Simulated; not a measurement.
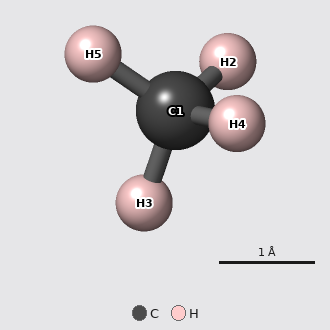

**Figure 1.** The structure as given in the input (ball-and-stick view, seen at a tilt; atoms are numbered from 1 in the order of the input). Bond lengths as drawn: C–H 1.09 Å.

Single-point calculation, with input and output: CH₄

The run: single-point calculation of CH₄. Method and program: RKS BLYP-D4/def2-TZVPP.

The geometry comes from this level: PBE0-D4/def2-TZVP.

**The input**
```yaml
crystal:
  periodic: [false, false, false]
  atoms:
    - {symbol: C, position_ang: [1.619037, 0.402446, 0.672465]}
    - {symbol: H, position_ang: [0.769158, 0.026498, 1.241426]}
    - {symbol: H, position_ang: [1.509411, 0.119271, -0.374026]}
    - {symbol: H, position_ang: [1.658058, 1.488442, 0.752712]}
    - {symbol: H, position_ang: [2.539525, -0.024425, 1.069747]}
basis:
  gaussian: {orbitals: def2-TZVPP}
hamiltonian: {xc: {name: BLYP}, dispersion: d4}
```

Hardware: 4 threads of Intel Xeon @ 2.50GHz, 180 GiB of memory available, shared host.

Launch command:
```bash
dft run in.yaml --threads 4 --pin off --events-out ev --progress --plain --max-ram 9574MiB
```

**Log**
```
Functional definition: BLYP
  name "BLYP"
  cite "Becke, Phys. Rev. A 38, 3098 (1988) doi:10.1103/PhysRevA.38.3098"
  cite "Lee, Yang & Parr, Phys. Rev. B 37, 785 (1988) doi:10.1103/PhysRevB.37.785"
  parameter beta = 0.0042
  parameter a = 0.04918
  parameter b = 0.132
  parameter c = 0.2533
  parameter d = 0.349
  exchange = b88_x(beta = beta)
  correlation = lyp_c(a = a, b = b, c = c, d = d)
416 factors; their error is unknown
mean field evaluation 1: about -1093.9029 eV, gradient 6.0e1 eV
mean field evaluation 2: about -1084.1322 eV, gradient 7.8e1 eV
mean field evaluation 4: about -1102.1181 eV, gradient 3.0e-1 eV
mean field evaluation 8: about -1102.1048 eV, gradient 1.9e-3 eV
mean field -1102.10482106 eV, -40.5016051403 hartree, gradient 2.4e-5 eV, S^2 0.000000; 0 other end points of the search recorded, 0 dependent functions left out
reference -1102.10507381 eV, -40.5016144290 hartree; 5, 5 occupied and 82, 82 virtual orbitals, 416 factors
Total energy: -1102.16219035 eV, -40.5037134229 hartree
```

**Summary**

```tsv
quantity	value
outcome	converged
total energy	−1102.1622 eV
mean-field energy	−1102.1051 eV
dispersion energy	−0.0571 eV
SCF solution under orbital rotations	stable
peak memory	0.52 GiB
```

The BLYP-D4/def2-TZVPP run behind this (5 atoms in its input) took 0.5 s of wall time on 4 threads of Intel Xeon at 2.5 GHz. The machine was shared with other jobs. The program was a development build.
